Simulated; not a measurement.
## C: geometry relaxation (part 1 of 2)

- system: C (Cmme, 4 atoms in the cell)
- method: DFT r2SCAN, scalar-relativistic, plane waves, PAW, no spin polarisation

The structure derives from a Materials Project entry. It belongs to a series of runs on one base structure; here: relaxed kmesh: [18, 18, 6] Gamma-centred.

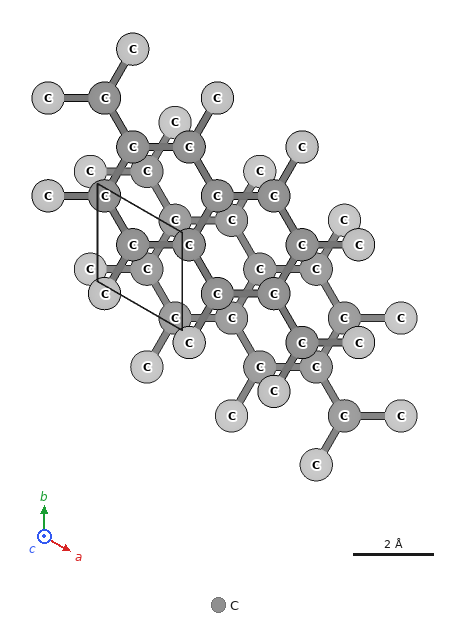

**Figure 1.** The input geometry (ball-and-stick view of the cell of the calculation, repeated 3 × 2 × 1, along the c axis; neighbours outside the cell are drawn fainter). An atom can appear more than once, as a periodic image. Near neighbours in the periodic cell (some may lie outside the picture): C has 3 C at 1.42 Å.

**Input**
```yaml
crystal:
  lattice:
    - [1.22804797, -2.12706182, 0.0]
    - [1.22804797, 2.12706182, 0.0]
    - [0.0, 0.0, 7.17326776]
  atoms:
    - { symbol: C, position: [0.08337946, 0.91662054, 0.7531376] }
    - { symbol: C, position: [0.58337946, 0.41662054, 0.2468624] }
    - { symbol: C, position: [0.91662054, 0.08337946, 0.2468624] }
    - { symbol: C, position: [0.41662054, 0.58337946, 0.7531376] }
basis:
  ecutwfc: 500
kpoints:
  mp_grid: { grid: [18, 18, 6] }
hamiltonian:
  xc: r2scan
scf:
  occupations: { method: gaussian, width: 0.1 }
output:
  forces: true
  stress: true
  eigenvalues: true
relax:
  adjacent_minimum: "off"
  f_tol: 0.01
  max_steps: 60
  cell: { stress_tol: 0.05 }
```

Hardware: 1 thread of Intel Xeon @ 2.50GHz (Skylake/Cascade Lake), 189 GiB of memory available, shared host.

Command:
```bash
dft run input.yaml --threads 1 --pin off --max-ram 2560MiB --backend cpu --events-out ev --progress --plain --runs-dir out
```

**What the program printed**
```
Engine: dft, x86_64-unknown-linux-gnu
Pseudopotentials: kind: paw
Pseudopotential: C, paw, valence charge 4, recommended cutoff 500 eV (meta_gga), C.paw
Functional definition: r2SCAN
  parameter k0 = 0.174
  parameter k1 = 0.065
  parameter a1 = 4.9479
  exchange = r2scan_x(k0 = k0, k1 = k1, a1 = a1)
  correlation = r2scan_c
Crystal: 4 atoms, lattice volume = 37.475 Å³
Basis set: ecut = 500 eV, 957 PW (Γ), exchange–correlation on 72×72×216 points (64 copies of the dense FFT grid, shifted against one another)
Bands: 12, of which v1, the nominal top of the filled ones, is band 8 counted from 1 (7 counted from 0)
Symmetry: 8 space group operations
Space group: Cmme (ITA 67), of the structure as read, at distance tolerance 3.3e-5 Å
k-points: 364 of 1944
Non-local potential: C, projectors of the file, l = 0: 2, l = 1: 2, l = 2: 1
PAW form: soft (Blöchl's): semilocal exchange-correlation on the pseudo side does not see the compensation charge
PAW frozen core: C, regenerated for the run's functional (the file was generated under x = pbe(κ = 0.804, μ = 0.2195149727645171), c = pbe(β = 0.06672455060314922))
PAW one-centre angular grid: C, 302 points (default); XC on 239 of its mesh's 2573 points in the sphere
Initial density: superposition of atomic densities (neutral atoms: chi_scale 0, normalization atom), corrected by the library's trained network
Initial wavefunctions: pseudopotential atomic-orbital guess
Functional: x = r2scan, c = r2scan; τ floored in thin density (d = 2e-4 eV/Å³)
SCF iter   1: F=—  HF=-1006.592747 eV  |F-HF|=—  |Δ(HF+E_count)|=         —  Δρ=7.46e-3  dr2=5.73e-3  dr2_τ=8.25e-1  ethr=1.77e-3  ⟨swp⟩=5.8  Hψ=24763  notcnv=0
preconditioner: auto → none  [metal: Δε(μ)=0.025 eV  Ē_g=16.571 eV  σ=0.100 eV  W_gap=0.14  n_scr=4 (ndim 8)  ℏωp=24.3 eV  f_vac=0.058  D(μ)=0.08/eV (n_scr^D=0)  sad-step TF]
SCF iter   2: F=—  HF=-1006.668788 eV  |F-HF|=—  |Δ(HF+E_count)|=   7.60e-2  Δρ=5.32e-3  dr2=3.12e-3  dr2_τ=1.33e-4  ethr=3.58e-5  ⟨swp⟩=2.0  Hψ=11648  notcnv=0
SCF iter   3: F=—  HF=-1006.668932 eV  |F-HF|=—  |Δ(HF+E_count)|=   1.44e-4  Δρ=1.38e-3  dr2=4.41e-4  dr2_τ=1.35e-4  ethr=1.95e-5  ⟨swp⟩=2.6  Hψ=7433  notcnv=0
SCF iter   4: F=—  HF=-1006.668857 eV  |F-HF|=—  |Δ(HF+E_count)|=   7.51e-5  Δρ=8.29e-4  dr2=1.18e-4  dr2_τ=8.26e-6  ethr=2.76e-6  ⟨swp⟩=1.9  Hψ=6527  notcnv=0
SCF iter   5: F=—  HF=-1006.668845 eV  |F-HF|=—  |Δ(HF+E_count)|=   1.26e-5  Δρ=3.91e-5  dr2=1.63e-6  dr2_τ=4.74e-8  ethr=7.38e-7  ⟨swp⟩=2.5  Hψ=7474  notcnv=0
SCF iter   6: F=—  HF=-1006.668845 eV  |F-HF|=—  |Δ(HF+E_count)|=   5.71e-7  Δρ=6.43e-5  dr2=7.39e-7  dr2_τ=5.00e-8  ethr=1.02e-8  ⟨swp⟩=2.4  Hψ=7080  notcnv=0
SCF iter   7: F=—  HF=-1006.668845 eV  |F-HF|=—  |Δ(HF+E_count)|=   8.08e-8  Δρ=2.61e-5  dr2=1.08e-7  dr2_τ=5.60e-9  ethr=4.62e-9  ⟨swp⟩=2.3  Hψ=6418  notcnv=0
SCF iter   8: F=-1006.668845 eV  HF=-1006.668845 eV  |F-HF|=4.45e-10  |Δ(HF+E_count)|=   1.38e-9  Δρ=5.47e-6  dr2=4.65e-9  dr2_τ=2.79e-10  ethr=6.25e-10  ⟨swp⟩=4.2  Hψ=14450  notcnv=0
SCF 1 converged in 8 iterations: F = -1006.668845 eV  dr2 = 4.65e-9
  greatest PAW one-centre occupation: 0.687 electrons in one spin orbital (limit 2), on the C atom at site 3 (counted from 0), in its partial waves of l = 0
relax step   1: F+E_penalty+E_count = -1006.66884535 eV  Δ(F+E_penalty+E_count) = +0.000e0 eV  max|allowed force component| = 2.223e-2 eV/Å  Δτ_max = 0.0000 Å  P = -0.120 GPa  Ω = 37.475 Å³  (8 SCF iters, dr2 threshold 1.00e-7 eV, accepted)
Crystal: 4 atoms, lattice volume = 37.362 Å³
Initial density: handed on by an earlier stage of this run
Initial wavefunctions: those handed on with the density
iter 1 solved again at ethr=1.05e-3 eV; its pass at ethr=3.10e-3 eV (dr2=1.68e-1 eV) is discarded
SCF iter   1: F=—  HF=-1006.622237 eV  |F-HF|=—  |Δ(HF+E_count)|=         —  Δρ=2.36e-2  dr2=1.72e-1  dr2_τ=1.95e-1  ethr=1.05e-3  ⟨swp⟩=1.0  Hψ=36813  notcnv=0
preconditioner: auto → none  [metal: Δε(μ)=0.061 eV  Ē_g=16.602 eV  σ=0.100 eV  W_gap=0.33  n_scr=4 (ndim 8)  ℏωp=24.3 eV  f_vac=0.064  D(μ)=0.06/eV (n_scr^D=0)]
SCF iter   2: F=—  HF=-1006.675772 eV  |F-HF|=—  |Δ(HF+E_count)|=   5.35e-2  Δρ=8.67e-3  dr2=4.30e-2  dr2_τ=7.22e-4  ethr=1.05e-3  ⟨swp⟩=2.6  Hψ=8166  notcnv=0
SCF iter   3: F=—  HF=-1006.667160 eV  |F-HF|=—  |Δ(HF+E_count)|=   8.61e-3  Δρ=6.02e-3  dr2=5.10e-3  dr2_τ=2.31e-4  ethr=2.69e-4  ⟨swp⟩=2.4  Hψ=7377  notcnv=0
SCF iter   4: F=—  HF=-1006.667861 eV  |F-HF|=—  |Δ(HF+E_count)|=   7.00e-4  Δρ=1.33e-3  dr2=1.97e-4  dr2_τ=9.42e-6  ethr=3.18e-5  ⟨swp⟩=2.3  Hψ=6370  notcnv=0
SCF iter   5: F=—  HF=-1006.667963 eV  |F-HF|=—  |Δ(HF+E_count)|=   1.02e-4  Δρ=2.09e-4  dr2=3.49e-6  dr2_τ=3.13e-7  ethr=1.23e-6  ⟨swp⟩=2.7  Hψ=7142  notcnv=0
SCF iter   6: F=—  HF=-1006.667967 eV  |F-HF|=—  |Δ(HF+E_count)|=   4.44e-6  Δρ=1.47e-5  dr2=3.22e-8  dr2_τ=5.36e-9  ethr=6.91e-10  ⟨swp⟩=5.5  Hψ=28016  notcnv=0
SCF iter   7: F=-1006.667967 eV  HF=-1006.667967 eV  |F-HF|=2.14e-10  |Δ(HF+E_count)|=   2.13e-8  Δρ=1.82e-6  dr2=4.58e-10  dr2_τ=4.40e-11  ethr=2.01e-10  ⟨swp⟩=2.3  Hψ=15730  notcnv=0
SCF 2 converged in 7 iterations: F = -1006.667967 eV  dr2 = 4.58e-10
relax step   2: F+E_penalty+E_count = -1006.66796716 eV  Δ(F+E_penalty+E_count) = +8.782e-4 eV  max|allowed force component| = 1.483e-2 eV/Å  Δτ_max = 0.0681 Å  P = -0.039 GPa  Ω = 37.362 Å³  energy of the carried Pulay correction = +3.899e-5 eV  (7 SCF iters, dr2 threshold 1.11e-7 eV, rejected (line search))
Crystal: 4 atoms, lattice volume = 37.353 Å³
iter 1 solved again at ethr=4.90e-4 eV; its pass at ethr=3.10e-3 eV (dr2=7.84e-2 eV) is discarded
SCF iter   1: F=—  HF=-1006.640484 eV  |F-HF|=—  |Δ(HF+E_count)|=         —  Δρ=1.61e-2  dr2=7.94e-2  dr2_τ=9.10e-2  ethr=4.90e-4  ⟨swp⟩=1.0  Hψ=36385  notcnv=0
preconditioner: auto → none  [metal: Δε(μ)=0.007 eV  Ē_g=16.600 eV  σ=0.100 eV  W_gap=0.04  n_scr=4 (ndim 8)  ℏωp=24.3 eV  f_vac=0.050  D(μ)=0.08/eV (n_scr^D=0)]
SCF iter   2: F=—  HF=-1006.672734 eV  |F-HF|=—  |Δ(HF+E_count)|=   3.22e-2  Δρ=5.94e-3  dr2=1.96e-2  dr2_τ=3.10e-4  ethr=4.90e-4  ⟨swp⟩=2.2  Hψ=7585  notcnv=0
SCF iter   3: F=—  HF=-1006.668934 eV  |F-HF|=—  |Δ(HF+E_count)|=   3.80e-3  Δρ=4.10e-3  dr2=2.40e-3  dr2_τ=1.05e-4  ethr=1.22e-4  ⟨swp⟩=2.4  Hψ=6466  notcnv=0
SCF iter   4: F=—  HF=-1006.669249 eV  |F-HF|=—  |Δ(HF+E_count)|=   3.15e-4  Δρ=9.41e-4  dr2=9.79e-5  dr2_τ=4.49e-6  ethr=1.50e-5  ⟨swp⟩=2.3  Hψ=6142  notcnv=0
SCF iter   5: F=—  HF=-1006.669300 eV  |F-HF|=—  |Δ(HF+E_count)|=   5.09e-5  Δρ=1.39e-4  dr2=1.64e-6  dr2_τ=1.39e-7  ethr=6.12e-7  ⟨swp⟩=2.7  Hψ=7235  notcnv=0
SCF iter   6: F=—  HF=-1006.669301 eV  |F-HF|=—  |Δ(HF+E_count)|=   1.21e-6  Δρ=1.09e-5  dr2=2.08e-8  dr2_τ=3.24e-9  ethr=1.03e-8  ⟨swp⟩=2.1  Hψ=7289  notcnv=0
SCF iter   7: F=—  HF=-1006.669301 eV  |F-HF|=—  |Δ(HF+E_count)|=   9.15e-9  Δρ=9.79e-7  dr2=1.09e-10  dr2_τ=8.66e-12  ethr=1.30e-10  ⟨swp⟩=2.6  Hψ=7287  notcnv=0
SCF iter   8: F=-1006.669301 eV  HF=-1006.669301 eV  |F-HF|=1.14e-13  |Δ(HF+E_count)|=  1.25e-10  Δρ=9.20e-8  dr2=1.92e-12  dr2_τ=1.64e-13  ethr=1.00e-12  ⟨swp⟩=5.6  Hψ=18853  notcnv=0
SCF 3 converged in 8 iterations: F = -1006.669301 eV  dr2 = 1.92e-12
relax step   3: F+E_penalty+E_count = -1006.66930149 eV  Δ(F+E_penalty+E_count) = -4.561e-4 eV  max|allowed force component| = 7.875e-3 eV/Å  Δτ_max = 0.0216 Å  P = -0.051 GPa  Ω = 37.353 Å³  energy of the carried Pulay correction = +4.209e-5 eV  (8 SCF iters, accepted)
Crystal: 4 atoms, lattice volume = 37.196 Å³
Basis set: ecut = 500 eV, 955 PW (Γ), exchange–correlation on 72×72×216 points (64 copies of the dense FFT grid, shifted against one another)
iter 1 solved again at ethr=1.16e-6 eV; its pass at ethr=3.10e-3 eV (dr2=1.86e-4 eV) is discarded
SCF iter   1: F=—  HF=-1006.668868 eV  |F-HF|=—  |Δ(HF+E_count)|=         —  Δρ=5.60e-4  dr2=1.32e-4  dr2_τ=1.35e-4  ethr=1.16e-6  ⟨swp⟩=2.5  Hψ=34871  notcnv=0
preconditioner: auto → none  [metal: Δε(μ)=0.085 eV  Ē_g=16.608 eV  σ=0.100 eV  W_gap=0.39  n_scr=4 (ndim 8)  ℏωp=24.4 eV  f_vac=0.040  D(μ)=0.08/eV (n_scr^D=0)]
SCF iter   2: F=—  HF=-1006.669383 eV  |F-HF|=—  |Δ(HF+E_count)|=   5.15e-4  Δρ=2.46e-4  dr2=1.81e-5  dr2_τ=9.20e-7  ethr=8.25e-7  ⟨swp⟩=2.0  Hψ=7029  notcnv=0
SCF iter   3: F=—  HF=-1006.669390 eV  |F-HF|=—  |Δ(HF+E_count)|=   6.68e-6  Δρ=9.73e-5  dr2=6.40e-6  dr2_τ=1.35e-7  ethr=1.13e-7  ⟨swp⟩=2.5  Hψ=6919  notcnv=0
SCF iter   4: F=—  HF=-1006.669389 eV  |F-HF|=—  |Δ(HF+E_count)|=   1.06e-6  Δρ=4.36e-5  dr2=2.65e-7  dr2_τ=1.35e-8  ethr=4.00e-8  ⟨swp⟩=2.0  Hψ=5863  notcnv=0
SCF iter   5: F=-1006.669389 eV  HF=-1006.669389 eV  |F-HF|=8.37e-9  |Δ(HF+E_count)|=   2.05e-7  Δρ=6.10e-6  dr2=4.21e-9  dr2_τ=5.41e-10  ethr=1.59e-10  ⟨swp⟩=3.7  Hψ=19146  notcnv=0
SCF 4 converged in 5 iterations: F = -1006.669389 eV  dr2 = 4.21e-9
relax step   4: F+E_penalty+E_count = -1006.66938879 eV  Δ(F+E_penalty+E_count) = -8.729e-5 eV  max|allowed force component| = 1.318e-2 eV/Å  Δτ_max = 0.0007 Å  P = -0.232 GPa  Ω = 37.196 Å³  energy of the carried Pulay correction = +9.654e-5 eV  (5 SCF iters, dr2 threshold 2.54e-8 eV, accepted)
Crystal: 4 atoms, lattice volume = 37.178 Å³
iter 1 solved again at ethr=2.21e-7 eV; its pass at ethr=3.10e-3 eV (dr2=3.53e-5 eV) is discarded
SCF iter   1: F=—  HF=-1006.669413 eV  |F-HF|=—  |Δ(HF+E_count)|=         —  Δρ=3.35e-4  dr2=3.57e-5  dr2_τ=3.56e-5  ethr=2.21e-7  ⟨swp⟩=2.0  Hψ=32451  notcnv=0
preconditioner: auto → none  [metal: Δε(μ)=0.086 eV  Ē_g=16.605 eV  σ=0.100 eV  W_gap=0.39  n_scr=4 (ndim 8)  ℏωp=24.4 eV  f_vac=0.046  D(μ)=0.08/eV (n_scr^D=0)]
SCF iter   2: F=—  HF=-1006.669423 eV  |F-HF|=—  |Δ(HF+E_count)|=   1.07e-5  Δρ=1.23e-4  dr2=6.97e-6  dr2_τ=1.35e-7  ethr=2.21e-7  ⟨swp⟩=2.1  Hψ=6062  notcnv=0
SCF iter   3: F=—  HF=-1006.669422 eV  |F-HF|=—  |Δ(HF+E_count)|=   1.14e-6  Δρ=7.17e-5  dr2=1.09e-6  dr2_τ=4.75e-8  ethr=4.36e-8  ⟨swp⟩=2.1  Hψ=5889  notcnv=0
SCF iter   4: F=-1006.669422 eV  HF=-1006.669422 eV  |F-HF|=1.46e-8  |Δ(HF+E_count)|=   1.78e-8  Δρ=2.24e-5  dr2=6.35e-8  dr2_τ=2.82e-9  ethr=2.50e-9  ⟨swp⟩=5.6  Hψ=21521  notcnv=0
SCF 5 converged in 4 iterations: F = -1006.669422 eV  dr2 = 6.35e-8
relax step   5: F+E_penalty+E_count = -1006.66942233 eV  Δ(F+E_penalty+E_count) = -3.354e-5 eV  max|allowed force component| = 5.280e-3 eV/Å  Δτ_max = 0.0008 Å  P = -0.014 GPa  Ω = 37.178 Å³  energy of the carried Pulay correction = +1.026e-4 eV  (4 SCF iters, dr2 threshold 4.00e-7 eV, accepted)
Initial wavefunctions: pseudopotential atomic-orbital guess (no wavefunctions were taken with the density)
iter 1 solved again at ethr=1.47e-7 eV; its pass at ethr=3.10e-3 eV (dr2=2.35e-5 eV) is discarded
```

The r2SCAN cell relaxation behind this (4 atoms in its input) took 3.5 min of wall time on one thread of Intel Xeon at 2.5 GHz (Skylake/Cascade Lake). The machine was shared, so the time is rough. The program was a development build.
